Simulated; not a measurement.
# CmAs (Fm-3m): electron–phonon coupling and resistivity, part 3 of 4

Each step names its level of theory.

So far, resistivity at 300 K (μΩ cm): step 5 (electron–phonon run: q 2×2×2, k 4×4×4, scattering 8×8×8) 44.0; step 6 (k-mesh 6×6×6, scattering mesh 12×12×12) 31.9. Also log mean phonon energy ħω_log, spin up (meV): step 5 13.2; step 6 14.8.

In doubt: an open 5f shell, unless half filled, can sit in one of many states, so energies may not be the lowest and differences between runs may mislead.

## 8. Electron–phonon run: other temperatures, phonons by Fourier interpolation alone

In the harmonic theory a mass change moves the frequencies and leaves λ of an element unchanged.

This step: DFT PBE, scalar-relativistic, plane waves, PAW.

The input, input.yaml:

```yaml
crystal:
  lattice:
    - [0.0, 2.9505, 2.9505]
    - [2.9505, 0.0, 2.9505]
    - [2.9505, 2.9505, 0.0]
  atoms:
    - { symbol: Cm, position: [0.5, 0.5, 0.5], spin: 7.37 }
    - { symbol: As, position: [0.0, 0.0, 0.0] }
kpoints:
  mp_grid: { grid: [6, 6, 6] }
hamiltonian:
  xc: pbe
scf:
  occupations: { method: gaussian, width: 0.15 }
output:
  eigenvalues: true
  populations: true
magnetization:
  spin_polarized: true
phonons:
  method: dfpt
  qmesh: [2, 2, 2]
  temperatures: { t_max: 400, t_step: 50 }
  qpath:
    path:
      - [[0.0, 0.0, 0.0], [0.5, 0.0, 0.5], [0.625, 0.25, 0.625]]
      - [[0.375, 0.375, 0.75], [0.0, 0.0, 0.0], [0.5, 0.5, 0.5], [0.5, 0.25, 0.75], [0.5, 0.0, 0.5]]
    npoints: 10
  electrical_resistivity: { mesh: [12, 12, 12], temperatures: [100.0, 300.0] }
  electron_occupations: "off"
  masses: [{ species: Cm, mass: 247.07 }]
```

The run is started by

```console
> dft run input.yaml --threads 8 --pin off --max-ram 20480MiB --backend cpu --events-out ev --progress --plain --runs-dir out
```

Numbers of over 12 decimals in the logs are rounded to 6 here.

Log:

```text
[...]
Crystal: 2 atoms, lattice volume = 51.371 Å³
Basis set: ecut = 420 eV, 965 PW (Γ), exchange–correlation on 60×60×60 points (8 copies of the dense FFT grid, shifted against one another)
Bands: 25, of which v1, the nominal top of the filled ones, is band 17 counted from 1 (16 counted from 0)
Symmetry: 48 space group operations
[...]
k-points: 16 of 216
[...]
Starting moments: Σ|m| = 7.37 μB on 1 of 2 sites
[...]
SCF 1 converged in 11 iterations: F = -21053.124592 eV  dr2 = 2.26e-8
[...]
SCF iter   7: F=-21053.124592 eV  HF=-21053.124592 eV  |F-HF|=3.64e-12  |Δ(HF+E_count)|=  7.28e-12  Δρ=2.80e-8 (↑2.80e-8 ↓2.72e-8)  dr2=8.02e-13  dr2_m=1.40e-13  M=6.965 μB ∫|m|=7.144 μB  ethr=1.00e-12  ⟨swp⟩=3.5  Hψ=2718  notcnv=0
SCF 2 converged in 7 iterations: F = -21053.124592 eV  dr2 = 8.02e-13
[...]
SCF iter   3: F=-21053.124592 eV  HF=-21053.124592 eV  |F-HF|=3.64e-12  |Δ(HF+E_count)|=  7.28e-12  Δρ=6.90e-8 (↑2.84e-8 ↓6.90e-8)  dr2=1.06e-12  dr2_m=5.77e-13  M=6.965 μB ∫|m|=7.144 μB  ethr=1.00e-12  ⟨swp⟩=1.0  Hψ=1728  notcnv=0
SCF 3 converged in 3 iterations: F = -21053.124592 eV  dr2 = 1.06e-12
[...]
SCF iter   7: F=-21053.124592 eV  HF=-21053.124592 eV  |F-HF|=3.64e-12  |Δ(HF+E_count)|=  7.28e-12  Δρ=2.72e-8 (↑2.72e-8 ↓2.70e-8)  dr2=7.89e-13  dr2_m=1.33e-13  M=6.965 μB ∫|m|=7.144 μB  ethr=1.00e-12  ⟨swp⟩=1.1  Hψ=1730  notcnv=0
SCF 4 converged in 7 iterations: F = -21053.124592 eV  dr2 = 7.89e-13
[...]
SCF converged after 7 iterations
Magnetization: 6.9645 μB (19.9823 up, 13.0177 down)
Absolute magnetization: 7.1400 μB (∫|ρ↑−ρ↓|, with the PAW one-centre terms)
[...]
Per-site moments (μB) at R_I (Å): [(6.699971, 1.217081), (-0.083960, 1.217081)]
Free energy (F): -21053.124592 eV
[...]
Internal energy: -21053.119449 eV  (E = F + TS)
E sigma→0 (E₀):  -21053.122021 eV
Entropy (-TS):   -0.005142 eV (-2.571 meV/atom)
Fermi energy:    13.114050 eV
[...]
--- Band table (eV; the first three rows and the last of 32) ---
  k-point 0 ↑: bands = [... 13 lower, 10.1811, 10.4019, 10.4019, 10.4019, 14.1784, 14.1784, 14.1784, 14.2075, ... 4 higher]
  k-point 1 ↑: bands = [... 13 lower, 10.2030, 10.3524, 10.3524, 10.4039, 12.0185, 12.6601, 12.6601, 14.7663, ... 4 higher]
  k-point 2 ↑: bands = [... 13 lower, 10.2450, 10.2741, 10.2741, 10.4077, 10.6430, 11.3721, 11.3721, 15.5227, ... 4 higher]
  k-point 15 ↓: bands = [... 13 lower, 13.6749, 14.0132, 14.1163, 14.1556, 14.2049, 14.2747, 14.5185, 15.9122, ... 4 higher]
[...]
ASR residual: 3.556e-5 → 0.000e0 eV/Å²; symmetrization residual: 3.177e-8 eV/Å²
  ASR residual per site (eV/Å²): 3.56e-5 1.63e-6
  Γ frequencies (cm⁻¹): 0.00 0.00 0.00 149.36 149.36 149.36
--- Phonons (arbitrary-q DFPT): 3 irreducible q on the 2×2×2 mesh ---
[...]
interpolated dispersion: 62 rows × 6 modes
[...]
--- Electrical resistivity: potentials and phonons of a 2×2×2 supercell ---
[...]
at the Fermi level of each mesh (of a tensor a third of its trace):
[...]
12×12×12     up              0.1780              1.7971    0.1508    0.1561          14.823
       12×12×12   down              0.1237              0.8196    0.0368    0.0421          11.032
          6×6×6     up              0.2006              1.6766    0.1585    0.1636          15.158
          6×6×6   down              0.0696              0.4793    0.0151    0.0165          11.525
          3×3×3     up              1.6811              1.4586    0.7541    2.1362          13.894
          3×3×3   down              0.1651              0.6769    0.0332    0.0448          12.119
  resistivity on the deck's mesh, µΩ·cm:
[...]
100.00      8.0638e0              no      8.0638e0      8.0638e0      8.0638e0        8.5363e0          7.5197e0
    300.00      3.1943e1              no      3.1943e1      3.1943e1      3.1943e1        3.3453e1          2.9596e1
[...]
vibrations of 8 cells: unjudged by the run; compare a larger repeat
[...]
--- Löwdin populations: 2 sites ---
  site symbol       q [e]    m [muB]
     0     Cm     17.7334     7.1064
     1     As     15.2339    -0.1500
  spilling = 0.000992 (of n_electrons = 33.000000)
```

Wall time 30 s (8 threads of Arm Neoverse V2, shared host); peak memory 0.89 GiB.

Some points of the scattering mesh along the symmetry lines, up to three branches each (those of largest λ), at most 39 rows; the frequencies are those of the scattering step, which can differ from the solved and plainly interpolated ones; single rows converge slowly. Mode couplings:

```csv
q1,q2,q3,branch,ħω (meV),λ_q,half width (meV)
0.1667,0,0.1667,3,8.49,0.0839,0.00286
0.1667,0,0.1667,4,18.29,0.0916,0.0145
0.1667,0,0.1667,5,18.97,0.0485,0.00828
0.4167,0,0.4167,1,7.41,0.0665,0.00173
0.4167,0,0.4167,4,18.67,0.17,0.0282
0.4167,0,0.4167,5,18.67,0.17,0.0282
0.5833,0.1667,0.5833,2,9.19,0.0418,0.00167
0.5833,0.1667,0.5833,4,18.37,0.124,0.0199
0.5833,0.1667,0.5833,5,18.96,0.0679,0.0116
0.25,0.25,0.25,3,10.58,0.00774,4.11e-4
0.25,0.25,0.25,4,18.44,0.00568,9.16e-4
0.25,0.25,0.25,6,20.12,0.0347,0.00667
0.4167,0.4167,0.4167,3,14.37,5.76e-8,5.64e-9
0.4167,0.4167,0.4167,4,18.44,3.24e-8,5.23e-9
0.4167,0.4167,0.4167,6,21.48,1.47e-7,3.21e-8
0.5,0.4167,0.5833,2,9.43,2.12e-6,8.95e-8
0.5,0.4167,0.5833,4,18.32,2.12e-6,3.38e-7
0.5,0.4167,0.5833,5,18.95,1.94e-6,3.29e-7
0.5,0.1667,0.6667,1,8.56,0.0434,0.00151
0.5,0.1667,0.6667,3,9.78,0.0349,0.00158
0.5,0.1667,0.6667,5,19.36,0.0231,0.0041
0.5,0,0.5,3,9.53,0.0695,0.00299
0.5,0,0.5,4,18.52,0.138,0.0225
0.5,0,0.5,5,18.52,0.138,0.0225
```

By its own test the run is not converged in the mesh. λ = 0.104 and 31.9 μΩ cm at 300 K, against 0.127 and 44.0 in the run with q 2×2×2, k 4×4×4, scattering 8×8×8 (-18.0 % and -27.4 %). The run's own test puts 27 % between its two finest meshes on the component of the resistivity at 300 K that moves most. Other meshes differ between these two runs as well, so not all of this comes from the named setting. By the run's own test λ of one spin channel moves by 59 % between its two finest scattering meshes.

## 9. Resistivity: q 3×3×3, k 9×9×9, scattering 12×12×12

The next rung changes the q mesh, which sets the reach of the force constants and couplings; the k mesh of the density and its response.

input.yaml, the sections that differ from step 8:

```yaml
kpoints:
  mp_grid: { grid: [9, 9, 9] }
phonons:
  method: dfpt
  qmesh: [3, 3, 3]
  temperatures: { t_max: 400, t_step: 50 }
  qpath:
    path:
      - [[0.0, 0.0, 0.0], [0.5, 0.0, 0.5], [0.625, 0.25, 0.625]]
      - [[0.375, 0.375, 0.75], [0.0, 0.0, 0.0], [0.5, 0.5, 0.5], [0.5, 0.25, 0.75], [0.5, 0.0, 0.5]]
    npoints: 10
  electrical_resistivity:
    mesh: [12, 12, 12]
    temperatures: [20.0, 50.0, 77.0, 100.0, 150.0, 200.0, 300.0, 400.0]
  masses: [{ species: Cm, mass: 247.07 }]
# crystal, hamiltonian, scf, output, magnetization: as in step 8
```

Log:

```text
[...]
Crystal: 2 atoms, lattice volume = 51.371 Å³
Basis set: ecut = 420 eV, 965 PW (Γ), exchange–correlation on 60×60×60 points (8 copies of the dense FFT grid, shifted against one another)
Bands: 25, of which v1, the nominal top of the filled ones, is band 17 counted from 1 (16 counted from 0)
Symmetry: 48 space group operations
[...]
k-points: 35 of 729
[...]
Starting moments: Σ|m| = 7.37 μB on 1 of 2 sites
[...]
SCF 1 converged in 11 iterations: F = -21053.129978 eV  dr2 = 1.59e-8
[...]
SCF iter   7: F=-21053.129978 eV  HF=-21053.129978 eV  |F-HF|=7.28e-12  |Δ(HF+E_count)|=  7.28e-12  Δρ=1.78e-8 (↑9.83e-9 ↓1.78e-8)  dr2=2.43e-13  dr2_m=5.41e-14  M=6.964 μB ∫|m|=7.146 μB  ethr=1.00e-12  ⟨swp⟩=3.1  Hψ=5906  notcnv=0
SCF 2 converged in 7 iterations: F = -21053.129978 eV  dr2 = 2.43e-13
[...]
SCF iter   3: F=-21053.129978 eV  HF=-21053.129978 eV  |F-HF|=3.64e-12  |Δ(HF+E_count)|=  3.64e-12  Δρ=6.04e-8 (↑2.41e-8 ↓6.04e-8)  dr2=1.04e-12  dr2_m=3.68e-13  M=6.964 μB ∫|m|=7.146 μB  ethr=1.00e-12  ⟨swp⟩=1.0  Hψ=3783  notcnv=0
SCF 3 converged in 3 iterations: F = -21053.129978 eV  dr2 = 1.04e-12
[...]
SCF iter   7: F=-21053.129978 eV  HF=-21053.129978 eV  |F-HF|=1.09e-11  |Δ(HF+E_count)|=  7.28e-12  Δρ=1.78e-8 (↑9.81e-9 ↓1.78e-8)  dr2=2.56e-13  dr2_m=5.22e-14  M=6.964 μB ∫|m|=7.146 μB  ethr=1.00e-12  ⟨swp⟩=1.1  Hψ=3809  notcnv=0
SCF 4 converged in 7 iterations: F = -21053.129978 eV  dr2 = 2.56e-13
[...]
SCF converged after 7 iterations
Magnetization: 6.9643 μB (19.9821 up, 13.0179 down)
Absolute magnetization: 7.1425 μB (∫|ρ↑−ρ↓|, with the PAW one-centre terms)
[...]
Per-site moments (μB) at R_I (Å): [(6.700193, 1.217081), (-0.085369, 1.217081)]
Free energy (F): -21053.129978 eV
[...]
Internal energy: -21053.126077 eV  (E = F + TS)
E sigma→0 (E₀):  -21053.128028 eV
Entropy (-TS):   -0.003901 eV (-1.950 meV/atom)
Fermi energy:    13.160913 eV
[...]
--- Band table (eV; the first three rows and the last of 70) ---
  k-point 0 ↑: bands = [... 13 lower, 10.1806, 10.4015, 10.4015, 10.4015, 14.1774, 14.1774, 14.1774, 14.2058, ... 4 higher]
  k-point 1 ↑: bands = [... 13 lower, 10.1907, 10.3773, 10.3773, 10.4024, 12.7532, 13.2025, 13.2025, 14.5169, ... 4 higher]
  k-point 2 ↑: bands = [... 13 lower, 10.2173, 10.3234, 10.3234, 10.4047, 11.3902, 12.1680, 12.1680, 14.9382, ... 4 higher]
  k-point 34 ↓: bands = [... 13 lower, 13.8451, 13.9488, 14.1320, 14.1333, 14.2234, 14.2781, 14.4444, 16.6131, ... 4 higher]
[...]
ASR residual: 2.064e-5 → 0.000e0 eV/Å²; symmetrization residual: 8.158e-10 eV/Å²
  ASR residual per site (eV/Å²): 2.06e-5 1.08e-5
  Γ frequencies (cm⁻¹): 0.00 0.00 0.00 145.43 145.43 145.43
--- Phonons (arbitrary-q DFPT): 4 irreducible q on the 3×3×3 mesh ---
[...]
interpolated dispersion: 62 rows × 6 modes
[...]
--- Electrical resistivity: potentials and phonons of a 3×3×3 supercell ---
[...]
at the Fermi level of each mesh (of a tensor a third of its trace):
[...]
12×12×12     up              0.1780              1.7971    0.1540    0.1590          14.210
       12×12×12   down              0.1228              0.8158    0.0415    0.0467          10.481
          6×6×6     up              0.2006              1.6765    0.1619    0.1655          14.643
          6×6×6   down              0.0687              0.4761    0.0161    0.0176          11.287
          3×3×3     up              1.6794              1.4585    0.7307    2.1933          13.665
          3×3×3   down              0.1640              0.6746    0.0302    0.0427          12.383
  resistivity on the deck's mesh, µΩ·cm:
[...]
20.00     1.5951e-1              no     1.5951e-1     1.5951e-1     1.5951e-1       2.3058e-1         1.8685e-1
     50.00      2.0445e0              no      2.0445e0      2.0445e0      2.0445e0        2.4966e0          2.0121e0
     77.00      5.3525e0              no      5.3525e0      5.3525e0      5.3525e0        5.9068e0          5.1298e0
    100.00      8.4849e0              no      8.4849e0      8.4849e0      8.4849e0        8.9909e0          8.0572e0
    150.00      1.5102e1              no      1.5102e1      1.5102e1      1.5102e1        1.5614e1          1.4241e1
    200.00      2.1425e1              no      2.1425e1      2.1425e1      2.1425e1        2.2150e1          2.0165e1
    300.00      3.3792e1              no      3.3792e1      3.3792e1      3.3792e1        3.5285e1          3.1773e1
    400.00      4.6029e1              no      4.6029e1      4.6029e1      4.6029e1        4.8590e1          4.3291e1
[...]
vibrations of 27 cells: unjudged by the run; compare a larger repeat
[...]
--- Löwdin populations: 2 sites ---
  site symbol       q [e]    m [muB]
     0     Cm     17.7344     7.1073
     1     As     15.2327    -0.1511
  spilling = 0.000995 (of n_electrons = 33.000000)
```

The job ended after 2.5 min (8 threads; peak memory 2.7 GiB).

This step gave:

```
magnetization                                     : 6.964 μB
absolute magnetization                            : 7.143 μB
site moments                                      : 6.700, -0.08537 μB
zero point energy                                 : 0.04308 eV/cell
highest frequency, solved or plainly interpolated : 182.4 cm⁻¹
Debye temperature (second moment)                 : 230 K
resistivity at 300 K                              : 33.79 μΩ cm
resistivity times mean free path                  : 71.34, 71.34, 71.34 × 10⁻¹⁶ Ω m² (xx, yy, zz)
coupling λ by branch                              : 0.0122, 0.00897, 0.0153, 0.0261, 0.02, 0.0255 (branches by rank of frequency)
coupling constant λ, spin up                      : 0.154
coupling constant λ, spin down                    : 0.04154
log mean phonon energy ħω_log, spin up            : 14.21 meV
log mean phonon energy ħω_log, spin down          : 10.48 meV
density of states at the Fermi level, spin down   : 0.1228 states/eV a spin and cell
transport coupling constant λ_tr, spin up         : 0.159, 0.159, 0.159 (xx, yy, zz)
transport coupling constant λ_tr, spin down       : 0.04669, 0.04669, 0.04669 (xx, yy, zz)
```

Solved on the 3×3×3 mesh alone; all other wavevectors are interpolated. Phonon branches along the path, in cm⁻¹:

```csv
point,branch 1,branch 2,branch 3,branch 4,branch 5,branch 6
Γ,0,0,0,145,145,145
X,61,61,80,149,149,163
U,73,75,87,149,162,163
jump to K,73,75,87,149,162,163
Γ,0,0,0,145,145,145
L,77,77,122,150,150,182
W,71,71,92,156,160,160
X,61,61,80,149,149,163
```

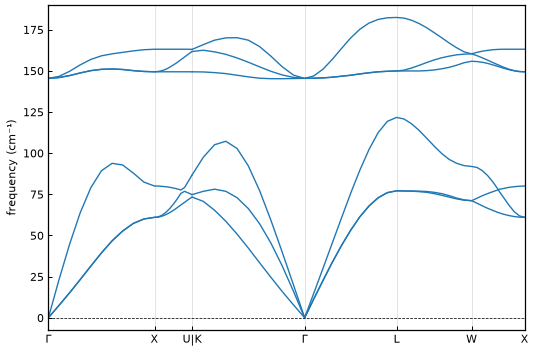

Phonon branches along the path.

One curve a spin channel. Eliashberg function α²F against phonon energy:

```csv
phonon energy (meV),α²F up,α²F tr up,α²F down,α²F tr down
2,0.00157,8.3e-4,2.0e-4,1.0e-4
4,0.00478,0.00418,0.00385,0.00244
6,0.0110,0.0121,0.00709,0.00772
8,0.0413,0.0384,0.0249,0.0281
10,0.0260,0.0306,0.00674,0.00764
12,0.0133,0.0117,0.00425,0.00588
14,0,0,0,0
16,0,0,0,0
18,0.127,0.118,0.0274,0.0376
20,0.197,0.255,0.0384,0.0555
22,7.0e-4,0.00189,0,0
```

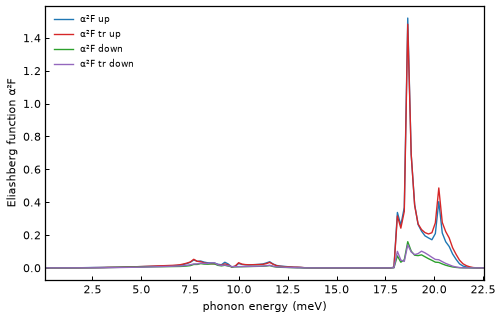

Eliashberg function α²F against phonon energy.

Phonon-limited, linearised Boltzmann equation on a 12x12x12 mesh. Resistivity, along x against temperature:

```csv
temperature (K),"resistivity, along x (μΩ cm)"
20,0.160
50,2.04
77,5.35
100,8.48
150,15.1
200,21.4
300,33.8
400,46.0
```

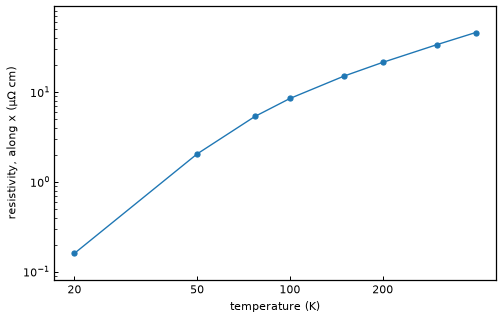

Resistivity, along x against temperature.

Resistivity, by row:

```csv
T (K),ρ_xx (μΩ cm),ρ_yy,ρ_zz,"ρ by Ziman's lowest order, mean","ρ by relaxation times, mean",within 2 % of the coarser mesh
20,0.1595,0.1595,0.1595,0.2306,0.1868,no
50,2.045,2.045,2.045,2.497,2.012,no
77,5.352,5.352,5.352,5.907,5.13,no
100,8.485,8.485,8.485,8.991,8.057,no
150,15.1,15.1,15.1,15.61,14.24,no
200,21.43,21.43,21.43,22.15,20.16,no
300,33.79,33.79,33.79,35.29,31.77,no
400,46.03,46.03,46.03,48.59,43.29,no
```

(Part 3 of 4 ends here.)

[Logs are printed without paths, hosts, clocks, repeated set-up lines and the standing remarks that a program may print on its own settings, such as how far it seeks lower states.]

[Hosts, paths, dates, database ids (printed as entryN), source tags and the programs' standing remarks are cut or masked in the printed files.]
